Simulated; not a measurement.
# Preparing MgAl2C2 (P-3m1) as a host crystal

Aim: the runs on the perfect crystal MgAl2C2 (P-3m1) that a defect calculation needs first.

Method: plane-wave PAW DFT, PBEsol; relaxation of the defect-free supercell from random displacements, a test of the host's stability.

## 1. Starting point

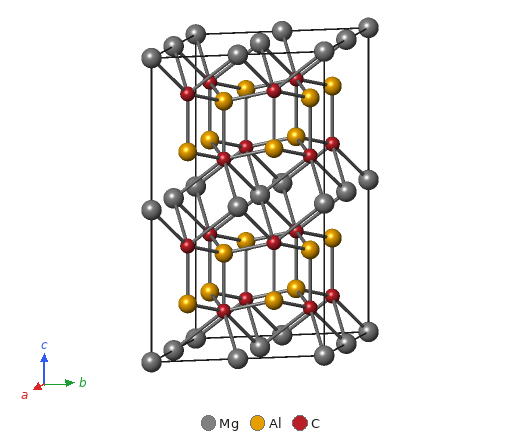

Start, viewed slightly off an axis; magnesium grey, aluminium orange, carbon red. Bonds to atoms that aren't drawn are left out. Some periodic images of atoms are drawn too.

## 2. Defect free supercell relaxed from displaced atoms

The input displaces the atoms at random before the relaxation, so that it can leave a symmetric saddle if there is one.

The input, pristine.rattled/input.yaml:

```yaml
crystal:
  lattice:
    - [6.7512062646, 0.0, 0.0]
    - [-3.3756031323, 5.8467161313, 0.0]
    - [0.0, 0.0, 11.5491496562]
  atoms:
    - { symbol: Mg, position: [0.0, 0.0, 0.0] }
    - { symbol: Al, position: [0.3333333334, 0.1666666666, 0.1750009473] }
    - { symbol: Al, position: [0.1666666666, 0.3333333334, 0.3249990527] }
    - { symbol: C, position: [0.1666666666, 0.3333333334, 0.134659589] }
    - { symbol: C, position: [0.3333333334, 0.1666666666, 0.365340411] }
    - { symbol: Mg, position: [0.0, 0.0, 0.5] }
    - { symbol: Al, position: [0.3333333334, 0.1666666666, 0.6750009473] }
    - { symbol: Al, position: [0.1666666666, 0.3333333334, 0.8249990527] }
    - { symbol: C, position: [0.1666666666, 0.3333333334, 0.634659589] }
    - { symbol: C, position: [0.3333333334, 0.1666666666, 0.865340411] }
    - { symbol: Mg, position: [0.0, 0.5, 0.0] }
    - { symbol: Al, position: [0.3333333334, 0.6666666666, 0.1750009473] }
    - { symbol: Al, position: [0.1666666666, 0.8333333333, 0.3249990527] }
    - { symbol: C, position: [0.1666666666, 0.8333333333, 0.134659589] }
    - { symbol: C, position: [0.3333333334, 0.6666666666, 0.365340411] }
    - { symbol: Mg, position: [0.0, 0.5, 0.5] }
    - { symbol: Al, position: [0.3333333334, 0.6666666666, 0.6750009473] }
    - { symbol: Al, position: [0.1666666666, 0.8333333333, 0.8249990527] }
    - { symbol: C, position: [0.1666666666, 0.8333333333, 0.634659589] }
    - { symbol: C, position: [0.3333333334, 0.6666666666, 0.865340411] }
    - { symbol: Mg, position: [0.5, 0.0, 0.0] }
    - { symbol: Al, position: [0.8333333333, 0.1666666666, 0.1750009473] }
    - { symbol: Al, position: [0.6666666666, 0.3333333334, 0.3249990527] }
    - { symbol: C, position: [0.6666666666, 0.3333333334, 0.134659589] }
    - { symbol: C, position: [0.8333333333, 0.1666666666, 0.365340411] }
    - { symbol: Mg, position: [0.5, 0.0, 0.5] }
    - { symbol: Al, position: [0.8333333333, 0.1666666666, 0.6750009473] }
    - { symbol: Al, position: [0.6666666666, 0.3333333334, 0.8249990527] }
    - { symbol: C, position: [0.6666666666, 0.3333333334, 0.634659589] }
    - { symbol: C, position: [0.8333333333, 0.1666666666, 0.865340411] }
    - { symbol: Mg, position: [0.5, 0.5, 0.0] }
    - { symbol: Al, position: [0.8333333333, 0.6666666666, 0.1750009473] }
    - { symbol: Al, position: [0.6666666666, 0.8333333333, 0.3249990527] }
    - { symbol: C, position: [0.6666666666, 0.8333333333, 0.134659589] }
    - { symbol: C, position: [0.8333333333, 0.6666666666, 0.365340411] }
    - { symbol: Mg, position: [0.5, 0.5, 0.5] }
    - { symbol: Al, position: [0.8333333333, 0.6666666666, 0.6750009473] }
    - { symbol: Al, position: [0.6666666666, 0.8333333333, 0.8249990527] }
    - { symbol: C, position: [0.6666666666, 0.8333333333, 0.634659589] }
    - { symbol: C, position: [0.8333333333, 0.6666666666, 0.865340411] }
basis:
  ecutwfc: 420
  xc_grid: 2
hamiltonian:
  xc: pbesol
kpoints:
  mp_grid: { grid: [1, 1, 1] }
scf:
  occupations: { method: fermi_dirac, width: 0.01 }
  max_iter: 80
output:
  forces: true
relax:
  f_tol: 0.01
  max_steps: 120
  random_displacement: { amplitude: 0.08, seed: 57 }
checkpoint:
  write: "../pristine.rattled.run"
  compress: false
  write_wavefunctions: false
  write_every: 100000
```

Command:

```sh
$ dft run input.yaml --threads 4 --pin off --max-ram 7536MiB --backend cpu --events-out ev --progress --plain --runs-dir out
```

Numbers of over 12 decimals in the logs are rounded to 6 here.

The program printed:

```text
[... repeated set-up lines and file paths are left out, and long positions are rounded to six places ...]
Engine: dft, aarch64-unknown-linux-gnu
Pseudopotentials: kind: paw
Pseudopotential: Mg, paw, valence charge 10, recommended cutoff 420 eV (normal), Mg.paw
Pseudopotential: Al, paw, valence charge 3, recommended cutoff 420 eV (normal), Al.paw
Pseudopotential: C, paw, valence charge 4, recommended cutoff 420 eV (normal), C.paw
Functional definition: PBEsol
  exchange = pbesol_x
  correlation = pbesol_c
Crystal: 40 atoms, lattice volume = 455.872 Å³
Basis set: ecut = 420 eV, 8991 PW (Γ), exchange–correlation on 96×96×160 points (8 copies of the dense FFT grid, shifted against one another)
Bands: 136, of which v1, the nominal top of the filled ones, is band 96 counted from 1 (95 counted from 0)
Symmetry: 1 space group operations
k-points: 1
Non-local potential: Mg, projectors of the file, l = 0: 3, l = 1: 2, l = 2: 1
Non-local potential: Al, projectors of the file, l = 0: 2, l = 1: 2, l = 2: 1
Non-local potential: C, projectors of the file, l = 0: 2, l = 1: 2, l = 2: 1
PAW form: soft (Blöchl's): semilocal exchange-correlation on the pseudo side does not see the compensation charge
PAW frozen core: Mg, regenerated for the run's functional, and the local potential with it (the file was generated under x = pbe(κ = 0.804, μ = 0.219515), c = pbe(β = 0.066725))
PAW frozen core: Al, regenerated for the run's functional, and the local potential with it (the file was generated under x = pbe(κ = 0.804, μ = 0.219515), c = pbe(β = 0.066725))
PAW frozen core: C, regenerated for the run's functional, and the local potential with it (the file was generated under x = pbe(κ = 0.804, μ = 0.219515), c = pbe(β = 0.066725))
PAW one-centre angular grid: Mg, 110 points (default); XC on 64 Gauss nodes
PAW one-centre angular grid: Al, 110 points (default); XC on 64 Gauss nodes
PAW one-centre angular grid: C, 110 points (default); XC on 64 Gauss nodes
Initial density: superposition of atomic densities (neutral atoms: chi_scale 0, normalization atom), corrected by the library's trained network
Initial wavefunctions: pseudopotential atomic-orbital guess
Functional: x = pbesol(κ = 0.804, μ = 0.123457), c = pbesol(β = 0.046)
SCF iter   1: F=—  HF=-27623.225089 eV  |F-HF|=—  |Δ(HF+E_count)|=         —  Δρ=1.24e-2  dr2=6.96e-1  ethr=1.77e-3  ⟨swp⟩=6.0  Hψ=522  notcnv=0  defer=22
preconditioner: auto → Resta (q_TF=auto, 2.362 Å⁻¹)  ε∞=5.1  [insulator: Δε(μ)=1.601 eV  Ē_g=9.713 eV  σ=0.010 eV  W_gap=1.00  n_scr=98 (ndim 8)  ℏωp=19.7 eV  f_vac=0.000  D(μ)=0.00/eV (n_scr^D=0)  ε∞_Penn≈5.1]
SCF iter   2: F=—  HF=-27623.076883 eV  |F-HF|=—  |Δ(HF+E_count)|=   1.48e-1  Δρ=6.53e-3  dr2=1.51e-1  ethr=3.62e-4  ⟨swp⟩=2.0  Hψ=160  notcnv=0  defer=34
SCF iter   3: F=—  HF=-27623.046718 eV  |F-HF|=—  |Δ(HF+E_count)|=   3.02e-2  Δρ=1.34e-3  dr2=9.33e-3  ethr=7.85e-5  ⟨swp⟩=2.0  Hψ=150  notcnv=0  defer=34
SCF iter   4: F=—  HF=-27623.045657 eV  |F-HF|=—  |Δ(HF+E_count)|=   1.06e-3  Δρ=3.96e-4  dr2=1.00e-3  ethr=4.86e-6  ⟨swp⟩=2.0  Hψ=164  notcnv=0  defer=34
SCF iter   5: F=—  HF=-27623.045553 eV  |F-HF|=—  |Δ(HF+E_count)|=   1.04e-4  Δρ=1.30e-4  dr2=1.06e-4  ethr=5.21e-7  ⟨swp⟩=2.0  Hψ=169  notcnv=0  defer=34
SCF iter   6: F=—  HF=-27623.045537 eV  |F-HF|=—  |Δ(HF+E_count)|=   1.58e-5  Δρ=4.03e-5  dr2=7.82e-6  ethr=5.53e-8  ⟨swp⟩=2.0  Hψ=166  notcnv=0  defer=34
SCF iter   7: F=-27623.045537 eV  HF=-27623.045537 eV  |F-HF|=6.92e-8  |Δ(HF+E_count)|=   8.09e-9  Δρ=8.45e-6  dr2=3.39e-7  ethr=1.30e-9  ⟨swp⟩=4.0  Hψ=336  notcnv=0
SCF 1 converged in 7 iterations: F = -27623.045537 eV  dr2 = 3.39e-7
  greatest PAW one-centre occupation: 1.000 electrons in one spin orbital (limit 2), on the Mg atom at site 5 (counted from 0), in its partial waves of l = 0
relax step   1: F+E_penalty+E_count = -27623.04553669 eV  Δ(F+E_penalty+E_count) = +0.000e0 eV  max|allowed force component| = 2.103e0 eV/Å  Δτ_max = 0.0000 Å  (7 SCF iters, dr2 threshold 2.50e-6 eV, accepted)
[... the SCF cycles and remarks between the steps are left out from here to the last step ...]
relax step   2: F+E_penalty+E_count = -27624.87841572 eV  Δ(F+E_penalty+E_count) = -1.833e0 eV  max|allowed force component| = 8.726e-1 eV/Å  Δτ_max = 0.1236 Å  (6 SCF iters, dr2 threshold 1.00e-4 eV, accepted)
relax step   3: F+E_penalty+E_count = -27625.34531190 eV  Δ(F+E_penalty+E_count) = -4.669e-1 eV  max|allowed force component| = 2.178e-1 eV/Å  Δτ_max = 0.0994 Å  (5 SCF iters, dr2 threshold 4.76e-5 eV, accepted)
relax step   4: F+E_penalty+E_count = -27625.37139792 eV  Δ(F+E_penalty+E_count) = -2.609e-2 eV  max|allowed force component| = 7.828e-3 eV/Å  Δτ_max = 0.0186 Å  (5 SCF iters, dr2 threshold 2.97e-6 eV, accepted)
iter 1 solved again at ethr=1.91e-10 eV; its pass at ethr=3.10e-3 eV (dr2=3.66e-7 eV) is discarded
SCF iter   1: F=—  HF=-27625.371911 eV  |F-HF|=—  |Δ(HF+E_count)|=         —  Δρ=9.19e-6  dr2=3.68e-7  ethr=1.91e-10  ⟨swp⟩=1.0  Hψ=322  notcnv=0  defer=34
SCF iter   2: F=—  HF=-27625.371398 eV  |F-HF|=—  |Δ(HF+E_count)|=   5.13e-4  Δρ=5.68e-6  dr2=1.46e-7  ethr=1.91e-10  ⟨swp⟩=2.0  Hψ=190  notcnv=0  defer=34
SCF iter   3: F=-27625.371398 eV  HF=-27625.371398 eV  |F-HF|=2.57e-9  |Δ(HF+E_count)|=   2.21e-8  Δρ=2.02e-6  dr2=2.24e-8  ethr=5.21e-11  ⟨swp⟩=3.0  Hψ=317  notcnv=0
SCF 5 converged in 3 iterations: F = -27625.371398 eV  dr2 = 2.24e-8
relax step   5: F+E_penalty+E_count = -27625.37139797 eV  Δ(F+E_penalty+E_count) = -5.182e-8 eV  max|allowed force component| = 7.924e-3 eV/Å  Δτ_max = 0.0000 Å  (3 SCF iters, accepted)
SCF converged after 3 iterations
Free energy (F): -27625.371398 eV
Harris-Foulkes:  -27625.371398 eV  (|F-HF|=2.57e-9)
Internal energy: -27625.371398 eV  (E = F + TS)
E sigma→0 (E₀):  -27625.371398 eV
Fermi energy:    9.558863 eV
--- Per-component energies (eV) ---
  E_band       = -2173.106912
  E_kinetic    = 2500.043346
  E_local      = -14530.597409  (includes V_loc(G=0)·N_el)
  E_nonlocal   = 1342.878349
  E_hartree    = 5326.324581
  E_xc         = -1655.443438
  E_vxc        = -1756.075428  (∫ρ·V_xc dr)
  E_paw        = -11054.377863  (= ΣΔE_a)
  E_vpaw       = -382.006746  (= ΣTr[D̂ρ^β])
  E_aug_tail   = 0.000062  (compensation charges beyond the density's cutoff)
  E_ewald      = -9555.313757
  E_core_change = 1.114731  (= ΣΔE_core)
  E_smearing   = -0.000000  (= −TS)
  E_closure    = -0.000000  (closes the sum)
  Σ components = -27625.371398   (vs F -27625.371398, Δ=0.00e0)
--- Forces (eV/Å), atoms counted from 1 ---
  atom   1  Mg     0.00056183     0.00075884     0.00300344
  atom   2  Al     0.00284167     0.00066810     0.00219350
  atom   3  Al     0.00090524    -0.00043427    -0.00258963
  atom   4  C      0.00408003    -0.00083842     0.00108288
  atom   5  C      0.00234697    -0.00251146    -0.00176059
  atom   6  Mg    -0.00010219    -0.00304619    -0.00105966
  atom   7  Al    -0.00269227    -0.00062219     0.00582080
  atom   8  Al    -0.00212973    -0.00052702    -0.00388423
  atom   9  C     -0.00114357     0.00166215     0.00662029
  atom  10  C     -0.00275916     0.00391828    -0.00518889
  atom  11  Mg    -0.00300837     0.00108641     0.00095350
  atom  12  Al     0.00133084     0.00020512     0.00181395
  atom  13  Al    -0.00022221    -0.00152775    -0.00499106
  atom  14  C     -0.00019129    -0.00210854     0.00282196
  atom  15  C     -0.00261334    -0.00126687    -0.00220905
  atom  16  Mg     0.00127511     0.00081324    -0.00175626
  atom  17  Al     0.00085233     0.00122221     0.00493081
  atom  18  Al    -0.00165164     0.00061017    -0.00434781
  atom  19  C     -0.00283707     0.00029781     0.00534494
  atom  20  C     -0.00022121    -0.00073464    -0.00598615
  atom  21  Mg     0.00239980     0.00117422     0.00212934
  atom  22  Al    -0.00135122     0.00075341     0.00406470
  atom  23  Al     0.00029458     0.00033677    -0.00342537
  atom  24  C      0.00033926    -0.00170569     0.00383167
  atom  25  C      0.00039211     0.00225533    -0.00792522
  atom  26  Mg    -0.00014281     0.00122968     0.00045364
  atom  27  Al     0.00084023    -0.00113196     0.00512156
  atom  28  Al     0.00135596    -0.00126520     0.00010952
  atom  29  C      0.00099526    -0.00164699     0.00131485
  atom  30  C      0.00044474     0.00097947    -0.00741587
  atom  31  Mg     0.00050393    -0.00182039    -0.00045126
  atom  32  Al    -0.00190085    -0.00183334     0.00118863
  atom  33  Al    -0.00125286     0.00045943    -0.00453539
  atom  34  C     -0.00443213     0.00198967     0.00699881
  atom  35  C     -0.00081459     0.00147937    -0.00204412
  atom  36  Mg     0.00052655     0.00236357    -0.00145856
  atom  37  Al     0.00064306     0.00009427     0.00536834
  atom  38  Al     0.00263426     0.00126570    -0.00177891
  atom  39  C      0.00248470    -0.00011410     0.00359924
  atom  40  C      0.00142063    -0.00248543    -0.00598883
  max |Σ_I F_I| component: 3.05e-5 eV/Å
--- Relaxed structure (5 steps of the walk, 5 accepted, 0 SCFs on fresh bases) ---
  F+E_penalty+E_count = -27625.37139797 eV   max|allowed force component| = 7.924e-3 eV/Å
  atoms:
    - { symbol: Mg, position: [0.000595, 0.000132, 0.000435] }
    - { symbol: Al, position: [0.334071, 0.167361, 0.176602] }
    - { symbol: Al, position: [0.167407, 0.334027, 0.324408] }
    - { symbol: C, position: [0.167353, 0.334044, 0.141122] }
    - { symbol: C, position: [0.334082, 0.167411, 0.359938] }
    - { symbol: Mg, position: [0.001172, 0.000949, 0.500515] }
    - { symbol: Al, position: [0.334384, 0.166977, 0.676577] }
    - { symbol: Al, position: [0.167680, 0.333604, 0.824410] }
    - { symbol: C, position: [0.167632, 0.333545, 0.641010] }
    - { symbol: C, position: [0.334364, 0.166909, 0.859929] }
    - { symbol: Mg, position: [0.001156, 0.500159, 0.000496] }
    - { symbol: Al, position: [0.334368, 0.667370, 0.176621] }
    - { symbol: Al, position: [0.167722, 0.834046, 0.324436] }
    - { symbol: C, position: [0.167782, 0.834094, 0.141087] }
    - { symbol: C, position: [0.334428, 0.667398, 0.359928] }
    - { symbol: Mg, position: [0.000600, 0.500691, 0.500521] }
    - { symbol: Al, position: [0.334068, 0.666916, 0.676567] }
    - { symbol: Al, position: [0.167468, 0.833627, 0.824400] }
    - { symbol: C, position: [0.167499, 0.833636, 0.641029] }
    - { symbol: C, position: [0.334064, 0.666908, 0.859949] }
    - { symbol: Mg, position: [0.500599, 0.000737, 0.000473] }
    - { symbol: Al, position: [0.834066, 0.166977, 0.176581] }
    - { symbol: Al, position: [0.667434, 0.333683, 0.324404] }
    - { symbol: C, position: [0.667428, 0.333701, 0.141075] }
    - { symbol: C, position: [0.834047, 0.166955, 0.360018] }
    - { symbol: Mg, position: [0.501064, 0.000127, 0.500474] }
    - { symbol: Al, position: [0.834291, 0.167287, 0.676599] }
    - { symbol: Al, position: [0.667691, 0.334027, 0.824403] }
    - { symbol: C, position: [0.667721, 0.334067, 0.641105] }
    - { symbol: C, position: [0.834328, 0.167299, 0.859968] }
    - { symbol: Mg, position: [0.501182, 0.500881, 0.000549] }
    - { symbol: Al, position: [0.834447, 0.667060, 0.176607] }
    - { symbol: Al, position: [0.667726, 0.833663, 0.324424] }
    - { symbol: C, position: [0.667740, 0.833621, 0.141015] }
    - { symbol: C, position: [0.834404, 0.666986, 0.359916] }
    - { symbol: Mg, position: [0.500638, 0.500135, 0.500505] }
    - { symbol: Al, position: [0.834153, 0.667364, 0.676576] }
    - { symbol: Al, position: [0.667384, 0.833931, 0.824390] }
    - { symbol: C, position: [0.667380, 0.833961, 0.641080] }
    - { symbol: C, position: [0.834139, 0.667394, 0.859949] }
```

Wall time 18 s (4 threads of Arm Neoverse N1, shared host); peak memory 0.52 GiB.

The steps of the relaxation:

| step | energy less that of the first step (eV) | largest force component (eV/Å) |
| --- | --- | --- |
| 1 | 0.0000 | 2.1028 |
| 2 | -1.8329 | 0.8726 |
| 3 | -2.2998 | 0.2178 |
| 4 | -2.3259 | 0.0078 |
| 5 | -2.3259 | 0.0079 |

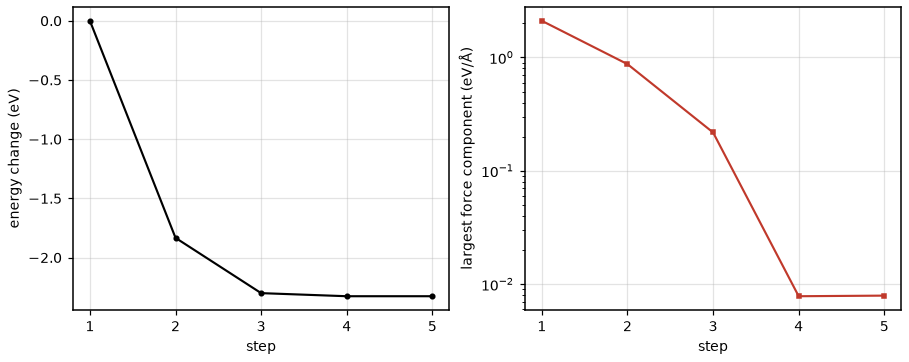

Energy and largest force along the relaxation.

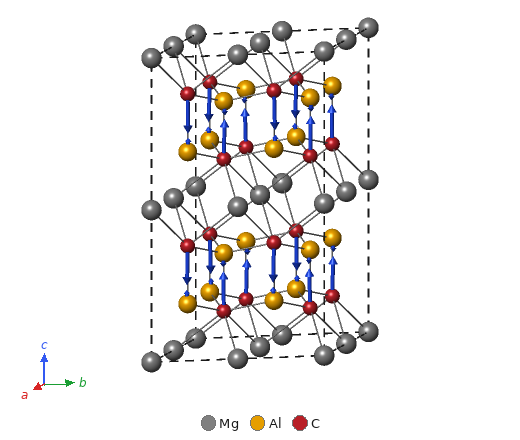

Displacements in the relaxation from the typed sites, exaggerated, the mean shift taken out; the longest in the cell stands for 0.07 Å. Bonds to atoms that aren't drawn are left out. Some periodic images of atoms are drawn too.

The atoms that moved most (Å, from the sites as typed, ahead of the random displacement, the mean shift of all atoms taken out):

| atom | dx | dy | dz | length |
| --- | --- | --- | --- | --- |
| C4 | -0.002 | 0.001 | 0.069 | 0.069 |
| C29 | 0.000 | 0.001 | 0.069 | 0.069 |
| C35 | 0.002 | -0.001 | -0.068 | 0.068 |
| C14 | 0.001 | 0.002 | 0.068 | 0.068 |
| C39 | -0.002 | 0.001 | 0.068 | 0.068 |
| C10 | 0.002 | -0.001 | -0.068 | 0.068 |
| C15 | 0.001 | 0.001 | -0.068 | 0.068 |
| C24 | 0.000 | -0.001 | 0.068 | 0.068 |

The relaxed structure:

```xyz
40
Lattice="6.7512 0.0000 0.0000 -3.3756 5.8467 0.0000 0.0000 0.0000 11.5491" Properties=species:S:1:pos:R:3 pbc="T T T"
Mg    0.0036    0.0008    0.0050
Al    1.6904    0.9785    2.0396
Al    0.0027    1.9530    3.7466
C     0.0022    1.9531    1.6298
C     1.6903    0.9788    4.1570
Mg    0.0047    0.0055    5.7805
Al    1.6938    0.9763    7.8139
Al    0.0059    1.9505    9.5212
C     0.0058    1.9501    7.4031
C     1.6939    0.9759    9.9314
Mg   -1.6805    2.9243    0.0057
Al    0.0046    3.9019    2.0398
Al   -1.6831    4.8764    3.7470
C    -1.6828    4.8767    1.6294
C     0.0049    3.9021    4.1569
Mg   -1.6861    2.9274    5.7806
Al    0.0041    3.8993    7.8138
Al   -1.6834    4.8740    9.5211
C    -1.6832    4.8740    7.4033
C     0.0041    3.8992    9.9317
Mg    3.3772    0.0043    0.0055
Al    5.0673    0.9763    2.0394
Al    3.3796    1.9509    3.7466
C     3.3795    1.9511    1.6293
C     5.0672    0.9761    4.1579
Mg    3.3824    0.0007    5.7800
Al    5.0678    0.9781    7.8141
Al    3.3802    1.9530    9.5211
C     3.3802    1.9532    7.4042
C     5.0680    0.9781    9.9319
Mg    1.6928    2.9285    0.0063
Al    3.3818    3.9001    2.0397
Al    1.6938    4.8742    3.7468
C     1.6941    4.8739    1.6286
C     3.3818    3.8997    4.1567
Mg    1.6917    2.9241    5.7804
Al    3.3788    3.9019    7.8139
Al    1.6906    4.8758    9.5210
C     1.6905    4.8759    7.4039
C     3.3786    3.9021    9.9317
```

The relaxation ends 58 meV an atom lower than the displaced start, with a largest force component of 0.0079 eV/Å.

## 3. Summary of results

```
symmetric supercell less the displaced and relaxed one : 0.000 eV
```

The energy fell by 2.326 eV from the randomly displaced start; against the sites as typed, C4 ends farthest off, by 0.07 Å, once the mean shift is taken out. The displaced cell ends within 0.01 eV of the symmetric one, so no lower structure shows in this supercell. All at zero temperature.

[Logs are printed without paths, hosts, clocks, repeated set-up lines and the standing remarks that a program may print on its own settings, such as how far it seeks lower states.]

[Hosts, paths, dates, database ids (printed as entryN), source tags and the programs' standing remarks are cut or masked in the printed files.]

[Runs of the host that timed out are not shown.]

[For some hosts the program warned that the k-mesh of the response run may be too coarse for force constants and the static dielectric constant; such warnings are not always shown.]
